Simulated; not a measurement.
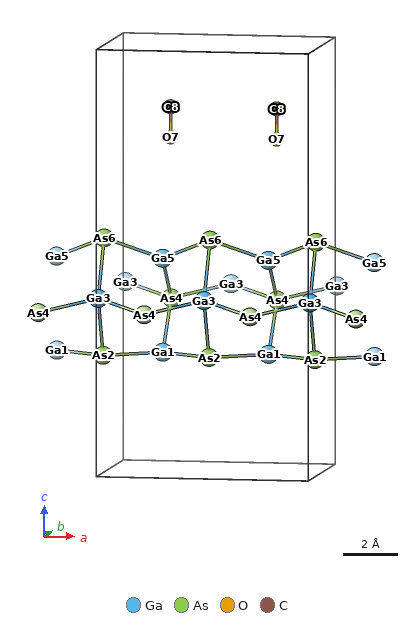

Figure 1. The structure (ball-and-stick view of the 2 × 1 repeat of the cell, with the vacuum cut short, seen slightly off an axis; neighbours outside the cell are drawn fainter; atoms are numbered from 1 in the order of the input).

## Run report: Ga3As3CO, single-point calculation

Ga3As3CO (slab, 8 atoms in the cell), computed with DFT PBE+D3(BJ), scalar-relativistic, plane waves, PAW, PAW set soft_1, no spin polarisation.

The structure derives from an entry of the Crystallography Open Database. Figures and captions count atoms from 1; the log counts them from 0 in places.

**Input**
```yaml
crystal:
  lattice:
    - [4.0137031122, 0.0, 0.0]
    - [0.0, 5.6762333766, 0.0]
    - [0.0, 0.0, 23.3352699183]
  atoms:
    - { symbol: Ga, position: [0.5, 0.5, 0.1714143446] }
    - { symbol: As, position: [0.0, 0.25, 0.1714143446] }
    - { symbol: Ga, position: [0.0, 0.065383528, 0.268003505] }
    - { symbol: As, position: [0.5, 0.8102208721, 0.2504948971] }
    - { symbol: Ga, position: [0.5, 0.4894639658, 0.322854636] }
    - { symbol: As, position: [0.0, 0.2887573246, 0.3593388869] }
    - { symbol: O, position: [0.5, 0.7887573246, 0.5093264385] }
    - { symbol: C, position: [0.5, 0.7887573246, 0.5586080626] }
basis:
  ecutwfc: 420
kpoints:
  mp_grid: { grid: [7, 5, 1] }
hamiltonian:
  xc: pbe
  pseudopotentials: { kind: paw, paw: { folder: soft_1 } }
  dispersion: d3bj
scf:
  occupations: { method: gaussian, width: 0.05 }
output:
  forces: true
  eigenvalues: true
  write_density: true
  write_potential: true
  elf: true
  volumetric_format: npy
efield:
  axis: 3
  dipole_correction: true
  ramp_width: 0.04
```

Machine: 2 threads of Arm Neoverse V2, 24 GiB of memory available, shared host.

Run as:
```bash
dft run input.yaml --threads 2 --pin off --max-ram 6144MiB --backend cpu --events-out ev --progress --plain --runs-dir out
```

**Output**
```
Engine: dft, aarch64-unknown-linux-gnu
Pseudopotentials: kind: paw
Pseudopotential: Ga, paw, valence charge 13, recommended cutoff 420 eV (normal), [file]
Pseudopotential: As, paw, valence charge 15, recommended cutoff 420 eV (normal), [file]
Pseudopotential: O, paw, valence charge 6, recommended cutoff 420 eV (normal), [file]
Pseudopotential: C, paw, valence charge 4, recommended cutoff 420 eV (normal), [file]
Functional definition: PBE
  parameter kappa = 0.804
  parameter beta = 0.06672455060314922
  exchange = pbe_x(kappa = kappa, mu = beta*pi^2/3)
  correlation = pbe_c(beta = beta)
Crystal: 8 atoms, lattice volume = 531.641 Å³
Basis set: ecut = 420 eV, 10439 PW (Γ), exchange–correlation on 54×80×320 points (8 copies of the dense FFT grid, shifted against one another)
Bands: 57, of which v1, the nominal top of the filled ones, is band 47 counted from 1 (46 counted from 0)
Symmetry: 2 space group operations
Space group: Pm (ITA 6), of the structure as read, at distance tolerance 8.1e-5 Å
k-points: 12 of 35 (time reversal used)
Non-local potential: Ga, projectors of the file, l = 0: 2, l = 1: 2, l = 2: 3, l = 3: 1
Non-local potential: As, projectors of the file, l = 0: 2, l = 1: 2, l = 2: 3, l = 3: 1
Non-local potential: O, projectors of the file, l = 0: 2, l = 1: 2, l = 2: 1
Non-local potential: C, projectors of the file, l = 0: 2, l = 1: 2, l = 2: 1
PAW form: soft (Blöchl's): semilocal exchange-correlation on the pseudo side does not see the compensation charge
PAW one-centre angular grid: Ga, 590 points (default); XC on 64 Gauss nodes
PAW one-centre angular grid: As, 590 points (default); XC on 64 Gauss nodes
PAW one-centre angular grid: O, 110 points (default); XC on 64 Gauss nodes
PAW one-centre angular grid: C, 110 points (default); XC on 64 Gauss nodes
Initial wavefunctions: pseudopotential atomic-orbital guess
Functional: x = pbe(κ = 0.804, μ = 0.2195149727645171), c = pbe(β = 0.06672455060314922)
SCF iter   1: F=—  HF=-26736.952628 eV  |F-HF|=—  |Δ(HF+E_count)|=         —  Δρ=3.23e-2  dr2=5.58e0  ethr=3.10e-3  p=-0.000 e·Å  D=-1.38e-6 V/Å  ΔV_dip=0.00 eV  dr2_dipole=3.48e-3  V_vac-E_F(+/−)=5.72/5.72 eV  ⟨swp⟩=7.2  Hψ=2891  notcnv=0
efield: sawtooth ramp at fractional position 0.8450 (placed from the atoms, in the widest stretch of the axis that holds none; the zero of the levels goes with the place), width 0.0400; the density the first Hamiltonian is built on has a dipole p = -0.000 e·Å; the dipole correction subtracts the counter field D = -1.38e-6 V/Å, which shifts the + side's vacuum level by +0.00 eV against the − side's; the planar-averaged density in the ramp window peaks in size at 2.0e-6 e/Å³
preconditioner: auto → Resta (q_TF=auto, 2.044 Å⁻¹)  ε∞=2.0  [insulator: Δε(μ)=1.127 eV  Ē_g=12.763 eV  σ=0.050 eV  W_gap=1.00  n_scr=78 (ndim 8)  ℏωp=12.7 eV  f_vac=0.603  D(μ)=0.00/eV (n_scr^D=0)  ε∞_Penn≈2.0  vacuum switching on, ρ_ref=1.2e-2 e/Å³]
SCF iter   2: F=—  HF=-26735.671263 eV  |F-HF|=—  |Δ(HF+E_count)|=    1.28e0  Δρ=1.77e-2  dr2=1.34e0  ethr=3.10e-3  p=-0.032 e·Å  D=-1.10e-2 V/Å  ΔV_dip=0.26 eV  dr2_dipole=1.89e-3  V_vac-E_F(+/−)=4.98/4.72 eV  ⟨swp⟩=3.0  Hψ=1350  notcnv=0  defer=33
SCF iter   3: F=—  HF=-26735.551991 eV  |F-HF|=—  |Δ(HF+E_count)|=   1.19e-1  Δρ=1.13e-2  dr2=8.86e-1  ethr=1.43e-3  p=-0.043 e·Å  D=-1.45e-2 V/Å  ΔV_dip=0.34 eV  dr2_dipole=2.83e-2  V_vac-E_F(+/−)=5.20/4.86 eV  ⟨swp⟩=3.0  Hψ=1318  notcnv=0  defer=36
SCF iter   4: F=—  HF=-26735.423707 eV  |F-HF|=—  |Δ(HF+E_count)|=   1.28e-1  Δρ=3.00e-3  dr2=1.60e-1  ethr=9.42e-4  p=-0.113 e·Å  D=-3.84e-2 V/Å  ΔV_dip=0.90 eV  dr2_dipole=4.51e-2  V_vac-E_F(+/−)=5.25/4.36 eV  ⟨swp⟩=3.0  Hψ=1333  notcnv=0  defer=33
SCF iter   5: F=—  HF=-26735.411452 eV  |F-HF|=—  |Δ(HF+E_count)|=   1.23e-2  Δρ=2.06e-3  dr2=4.86e-2  ethr=1.70e-4  p=-0.035 e·Å  D=-1.18e-2 V/Å  ΔV_dip=0.27 eV  dr2_dipole=1.44e-2  V_vac-E_F(+/−)=4.84/4.57 eV  ⟨swp⟩=3.4  Hψ=883  notcnv=0  defer=33
SCF iter   6: F=—  HF=-26735.406431 eV  |F-HF|=—  |Δ(HF+E_count)|=   5.02e-3  Δρ=7.93e-4  dr2=4.16e-3  ethr=5.17e-5  p=-0.058 e·Å  D=-1.99e-2 V/Å  ΔV_dip=0.46 eV  dr2_dipole=6.37e-4  V_vac-E_F(+/−)=4.94/4.47 eV  ⟨swp⟩=2.1  Hψ=1018  notcnv=0  defer=33
SCF iter   7: F=—  HF=-26735.406588 eV  |F-HF|=—  |Δ(HF+E_count)|=   1.57e-4  Δρ=2.43e-4  dr2=3.09e-4  ethr=4.43e-6  p=-0.063 e·Å  D=-2.15e-2 V/Å  ΔV_dip=0.50 eV  dr2_dipole=3.71e-5  V_vac-E_F(+/−)=4.94/4.44 eV  ⟨swp⟩=2.4  Hψ=844  notcnv=0  defer=33
SCF iter   8: F=—  HF=-26735.406729 eV  |F-HF|=—  |Δ(HF+E_count)|=   1.41e-4  Δρ=7.32e-5  dr2=2.19e-5  ethr=3.28e-7  p=-0.065 e·Å  D=-2.21e-2 V/Å  ΔV_dip=0.51 eV  dr2_dipole=1.67e-7  V_vac-E_F(+/−)=4.95/4.43 eV  ⟨swp⟩=2.0  Hψ=1034  notcnv=0  defer=33
SCF iter   9: F=—  HF=-26735.406773 eV  |F-HF|=—  |Δ(HF+E_count)|=   4.40e-5  Δρ=2.09e-5  dr2=2.14e-6  ethr=2.33e-8  p=-0.065 e·Å  D=-2.22e-2 V/Å  ΔV_dip=0.52 eV  dr2_dipole=4.77e-9  V_vac-E_F(+/−)=4.95/4.43 eV  ⟨swp⟩=2.0  Hψ=1022  notcnv=0  defer=33
SCF iter  10: F=—  HF=-26735.406775 eV  |F-HF|=—  |Δ(HF+E_count)|=   1.54e-6  Δρ=6.87e-6  dr2=2.15e-7  ethr=2.28e-9  p=-0.065 e·Å  D=-2.22e-2 V/Å  ΔV_dip=0.52 eV  dr2_dipole=1.86e-9  V_vac-E_F(+/−)=4.95/4.43 eV  ⟨swp⟩=2.0  Hψ=1034  notcnv=0  defer=33
SCF iter  11: F=-26735.406775 eV  HF=-26735.406775 eV  |F-HF|=6.12e-8  |Δ(HF+E_count)|=   1.28e-7  Δρ=2.28e-6  dr2=6.06e-8  ethr=1.06e-10  p=-0.065 e·Å  D=-2.22e-2 V/Å  ΔV_dip=0.52 eV  dr2_dipole=4.23e-12  V_vac-E_F(+/−)=4.95/4.43 eV  ⟨swp⟩=18.3  Hψ=5408  notcnv=0
SCF 1 converged in 11 iterations: F = -26735.406775 eV  dr2 = 6.06e-8
  greatest PAW one-centre occupation: 0.999 electrons in one spin orbital (limit 2), on the As atom at site 5 (counted from 0), in its partial waves of l = 2
```

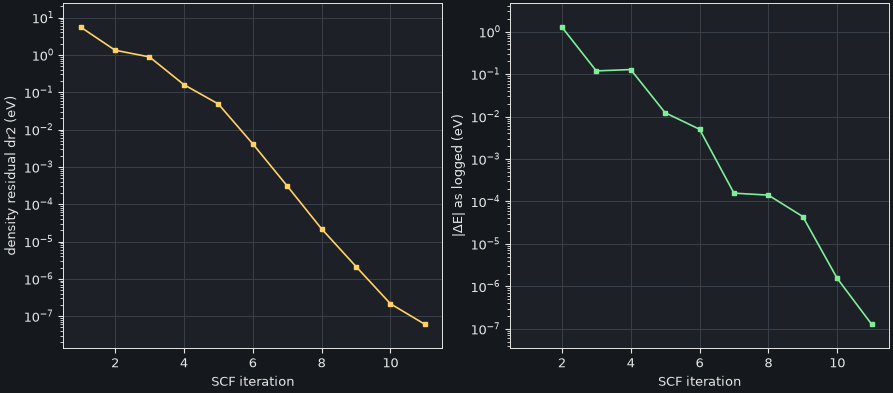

Figure 2. Convergence of the self-consistent field: density residual dr2 and size of the energy change against the SCF iteration. The residual falls at every step.

```
WARN: The output density's exchange-correlation potential varies sharply where the density is thin. Do not read a vacuum level from v_tot or v_xc, or from such a field of the output density. On a cell that repeats whose density bears no net charge and no dipole along the vacuum's axis use v_es (v_loc + v_h of the components); under efield.dipole_correction with no amplitude use v_es + v_field, which holds any external_charges[].barrier, or the levels of the report's work_function block, which leave it out; under a non-zero efield.amplitude the vacuum is tilted and has no level; on a cell that repeats and bears such a dipole with no correction it is tilted too, and efield.dipole_correction with no amplitude gives each side of its ramp a level where efield: is served; in a cell that repeats whose density bears a net charge (total_charge, or a fill off its count) it is curved and has none; of a slab under crystal.periodic whose density bears no net charge use v_es, which has a level on each side, short of where the two are joined; of another it falls or rises all the way out and has none; of a slab beside external_charges read slab_vacuum_level instead, which it has where they leave it neutral. The grid or the basis barely resolves most such structure, and the values can differ between equally converged runs; as a rule a tighter scf.convergence.dr2_threshold does not remove it. Where the density itself ripples (under the LDA too) a higher basis.ecutwfc lessens it. The files hold the spikes' plane waves up to the density's cutoff. Files: v_tot_of_output_density and the like, and their columns of v_z.tsv (output.write_potential); v_xc_of_output_density and the like, and their columns of v_comp_z.tsv (output.write_potential_components). Measured: with its Gaussian average of σ = 0.25 Å subtracted twice, the exchange-correlation potential is over 0.1 eV at 3078 of the grid points where the equally averaged density (valence and model cores) is under 1e-3 e/Å³, and 1.28 eV at the most among them, at an averaged density of 4.3e-4 e/Å³. The input density's (outcome.potential() and, of a run that writes arrays, v_tot and v_xc) is over 0.1 eV, so measured, at 3076 points of its own thin density, 1.28 eV at the most. See output.write_potential in the manual, Limitations
SCF converged after 11 iterations
Free energy (F): -26735.406775 eV
Harris-Foulkes:  -26735.406775 eV  (|F-HF|=6.12e-8)
Internal energy: -26735.406775 eV  (E = F + TS)
E sigma→0 (E₀):  -26735.406775 eV
Fermi energy:    -1.024198 eV
Dipole field:    D = -0.022159 V/Å  (p = -0.065103 e·Å, saw-weighted, corrected)
Work function:   Φ+ = 4.9453 eV   Φ− = 4.4283 eV
Levels:          The Fermi level and band energies are counted from a zero that moves with the ramp; work functions are not
--- Per-component energies (eV) ---
  E_band       = -1823.054171
  E_kinetic    = 864.238485
  E_local      = -71033.871827  (includes V_loc(G=0)·N_el)
  E_nonlocal   = -1385.185808
  E_hartree    = 35927.832137
  E_xc         = -511.720728
  E_vxc        = -526.736587  (∫ρ·V_xc dr)
  E_paw        = -12268.600729  (= ΣΔE_a)
  E_vpaw       = -1593.354771  (= ΣTr[D̂ρ^β])
  E_aug_tail   = 0.000113  (compensation charges beyond the density's cutoff)
  E_efield     = 0.000721  (sawtooth field / dipole correction)
  E_vefield    = -3.821031  (∫n·V_field dr)
  E_ewald      = 21673.147522
  E_disp       = -1.246662  (pairwise vdW)
  E_smearing   = -0.000000  (= −TS)
  E_closure    = 0.000000  (closes the sum)
  Σ components = -26735.406775   (vs F -26735.406775, Δ=0.00e0)
--- Forces (eV/Å), atoms counted from 1 ---
  atom   1  Ga    -0.00000000    -0.32106769     1.04310960
  atom   2  As     0.00000000     0.32945352    -1.04617634
  atom   3  Ga     0.00000000    -0.00672759     0.01461360
  atom   4  As     0.00000000     0.00051367    -0.00628122
  atom   5  Ga    -0.00000000     0.00426403     0.01859078
  atom   6  As    -0.00000000    -0.00333207     0.01609643
  atom   7  O     -0.00000000    -0.00531985     1.50851683
  atom   8  C      0.00000000     0.00221854    -1.54844482
  max |Σ_I F_I| component: 2.49e-5 eV/Å
--- Band table (eV; the first three rows and the last of 12) ---
  k-point 0: bands = ["-36.4647", "-36.4545", "-36.4493", "-36.4353", "-36.4338", "-36.0466", "-36.0376", "-36.0128", "-35.9999", "-35.9907", "-35.9559", "-35.9549", "-35.8785", "-35.8666", "-35.8445", "-25.4838", "-16.1840", "-16.1331", "-16.1166", "-16.0881", "-16.0629", "-16.0517", "-16.0209", "-15.9959", "-15.9867", "-15.9654", "-15.8956", "-15.8427", "-15.8385", "-15.8045", "-15.8024", "-13.1023", "-11.8527", "-11.1726", "-10.6098", "-8.1192", "-8.0003", "-7.3525", "-5.6829", "-5.6120", "-4.7217", "-3.8872", "-3.2006", "-2.5478", "-2.1112", "-2.0878", "-1.2268", "-0.4749", "0.3960", "1.0894", "1.3537", "1.6704", "1.7749", "1.9436", "2.6872", "3.1886", "3.2747"]
  k-point 1: bands = ["-36.4647", "-36.4545", "-36.4493", "-36.4353", "-36.4338", "-36.0466", "-36.0376", "-36.0128", "-35.9999", "-35.9907", "-35.9559", "-35.9549", "-35.8785", "-35.8666", "-35.8445", "-25.4837", "-16.1855", "-16.1329", "-16.1170", "-16.0875", "-16.0627", "-16.0518", "-16.0198", "-15.9954", "-15.9859", "-15.9655", "-15.8978", "-15.8438", "-15.8390", "-15.8040", "-15.8021", "-12.9722", "-11.8418", "-11.4214", "-10.6097", "-8.1235", "-8.0001", "-7.1671", "-5.9375", "-5.6060", "-4.8643", "-3.4266", "-3.0632", "-2.6005", "-2.0958", "-2.0182", "-1.4814", "-0.1914", "0.3821", "0.9956", "1.2791", "1.4929", "1.7762", "1.8119", "2.4883", "3.3280", "3.4914"]
  k-point 2: bands = ["-36.4647", "-36.4545", "-36.4493", "-36.4353", "-36.4338", "-36.0466", "-36.0376", "-36.0128", "-35.9999", "-35.9907", "-35.9559", "-35.9549", "-35.8785", "-35.8666", "-35.8445", "-25.4837", "-16.1878", "-16.1325", "-16.1177", "-16.0867", "-16.0624", "-16.0519", "-16.0180", "-15.9944", "-15.9847", "-15.9657", "-15.9013", "-15.8457", "-15.8399", "-15.8033", "-15.8018", "-12.6142", "-12.0327", "-11.7381", "-10.6093", "-8.1302", "-7.9997", "-6.8386", "-6.3189", "-5.5963", "-5.0110", "-3.0819", "-2.6861", "-2.2782", "-2.1179", "-1.9827", "-1.7514", "-0.4777", "0.3700", "0.8705", "1.1733", "1.6011", "1.7783", "1.9365", "2.5959", "3.5886", "3.7457"]
  k-point 11: bands = ["-36.4646", "-36.4544", "-36.4496", "-36.4342", "-36.4341", "-36.0455", "-36.0379", "-36.0132", "-35.9999", "-35.9904", "-35.9553", "-35.9550", "-35.8784", "-35.8669", "-35.8441", "-25.4752", "-16.1661", "-16.1161", "-16.1104", "-16.0936", "-16.0814", "-16.0808", "-16.0471", "-15.9895", "-15.9871", "-15.9470", "-15.8896", "-15.8608", "-15.8284", "-15.8129", "-15.7951", "-11.7436", "-11.3669", "-10.9610", "-10.5796", "-8.2218", "-8.0991", "-7.5892", "-7.1118", "-7.0170", "-5.4057", "-4.0716", "-4.0015", "-3.3473", "-3.1763", "-2.1967", "-1.7541", "-0.7718", "1.0271", "1.0600", "1.2855", "1.4013", "1.8689", "2.4608", "3.5514", "3.7862", "4.0943"]
```

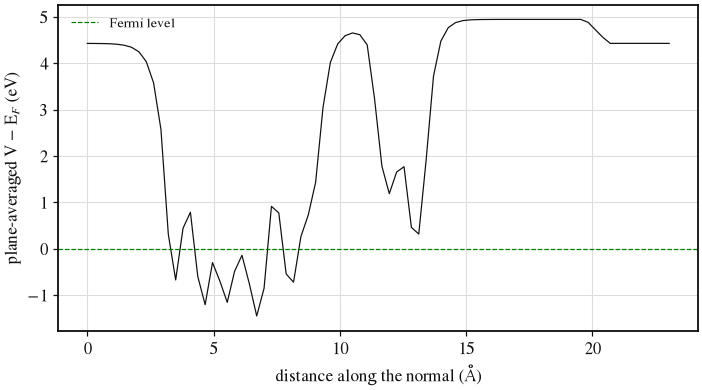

Figure 3. Plane average of the electrostatic potential energy of an electron across the cell, from the Fermi level. The vacuum level lies 4.95 eV above the Fermi level on the upper side and 4.43 eV on the lower.

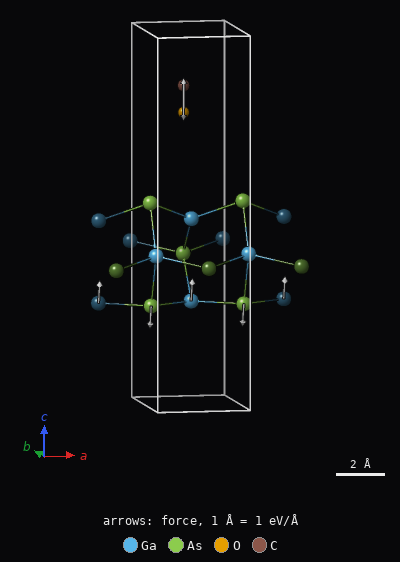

Figure 4. Forces on the atoms as white arrows (ball-and-stick view of the cell of the calculation, with the vacuum cut short, seen slightly off an axis; neighbours outside the cell are drawn fainter); the smallest are left out. The largest act on C8 (1.55 eV/Å); O7 (1.51 eV/Å); As2 (1.10 eV/Å); Ga1 (1.09 eV/Å). Atoms are counted from 1 in the order of the input and aren't labelled in the picture. The geometry is not a stationary point of this energy.

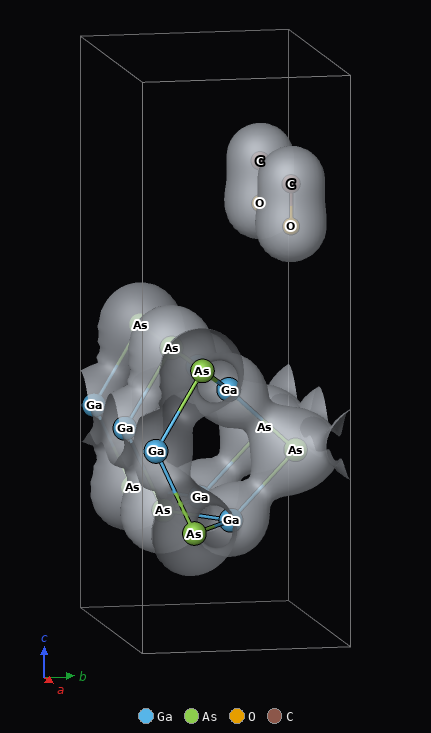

Figure 5. Isosurface of the valence pseudo-density at 0.3 e/Å³ (grey), seen slightly off an axis. Sticks mark near contacts. At this value the density is joined into sheets; it holds about 85 % of the electrons treated as valence (semicore included). On the grid the lowest density along these lines, outside the cores, is 3.7 e/Å³ (C–O, 1.15 Å), 0.47 e/Å³ (Ga–As, 2.46 Å), 0.43 e/Å³ (Ga–As, 2.51 Å) and 0.39 e/Å³ (Ga–As, 2.55 Å). The fields are those of the smooth PAW valence density.

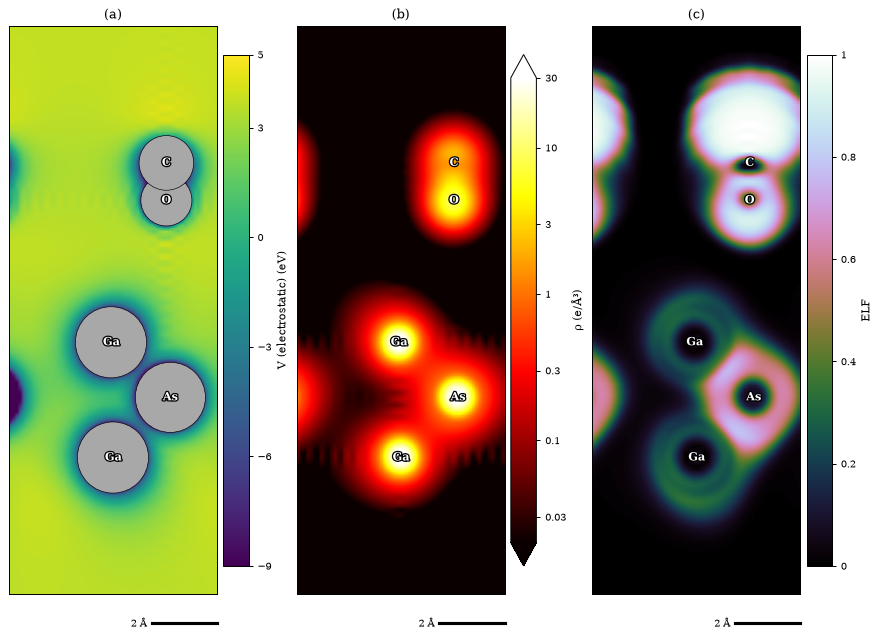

Figure 6. (a) electrostatic potential energy of an electron; (b) valence pseudo-density; (c) ELF on the (100) plane of the calculation cell, a cut from vacuum to vacuum. Grey discs, where drawn, cover atomic cores. The section cuts through Ga, As, O and C sites. C–O (1.15 Å): ρ at the midpoint is about 4 e/Å³; the ELF peaks at about 0.85 between the atoms (inside overlapping PAW spheres, so only a guide); a double or triple bond. Ga–As (2.48 Å): ρ is about 0.47 e/Å³ halfway; the ELF peaks at about 0.75 between the atoms, which marks a covalent bond. Ga–As (2.48 Å): ρ is about 0.47 e/Å³ halfway; the ELF peaks at about 0.75 between the atoms (a shared electron pair). The density dies away to nearly zero in the vacuum.

**Key numbers**

```csv
quantity,value
outcome,converged
electrons treated,94
free energy,−26735.4068 eV
"work function, top face",4.95 eV
"work function, bottom face",4.43 eV
Fermi energy,−1.024 eV
gap on the k-point mesh,0.41 eV
work function (upper face),4.95 eV
largest force (length of the vector),1.548 eV/Å
wall time,31 s (CPU time 61 s)
peak memory,0.83 GiB
```

**Remarks**

The program warns: the exchange-correlation potential is rough where the density is thin.
